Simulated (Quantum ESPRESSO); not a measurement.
# Magnetism of NiO against volume

NiO (space group Fm3̄m, No. 225); a = 4.177 Å. Three magnetic states were followed over a range of volumes, computed with PBE+U in Quantum ESPRESSO (a plane-wave cutoff of 544 eV and 10 × 10 × 10 k-points), with U = 6 eV on Ni d; the cell was scaled and nothing relaxed.

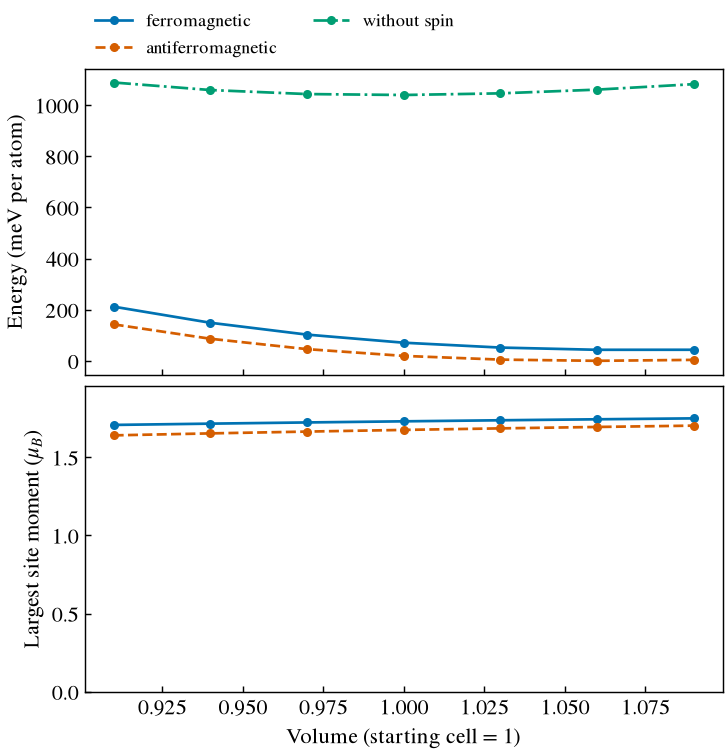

In the antiferromagnetic state all 6 magnetic neighbours at 4.18 Å are antiparallel. Of the states tried, the antiferromagnetic one is lowest at every volume. In the antiferromagnetic state the largest moment grows from 1.64 to 1.70 μB as the cell expands from 0.91 to 1.09. The magnetic state wants more room: its energy is lowest near 1.06, that without spin near 1.00. This is the magnetovolume effect. The measured Néel temperature is about 523 K (arXiv:1210.6675); whether that order has the same pattern isn't checked here.

Measured cost of this study's runs, whether or not they are used above (Quantum ESPRESSO's pw.x, SCF, NiO, cutoff 544.2 eV), all on 4 MPI ranks of Arm Neoverse V2, shared host:

| level | atoms | k-mesh | runs | wall time |
| --- | --- | --- | --- | --- |
| PBE+U, spin-polarised | 2 | 10×10×10 | 7 | 5.8 to 6.5 s each |
| PBE+U, spin-polarised | 4 | 10×10×5 | 7 | 29 to 32 s each |
| PBE+U | 2 | 10×10×10 | 7 | 3.2 to 3.6 s each |

[This study's Quantum ESPRESSO runs used version 7.5.]
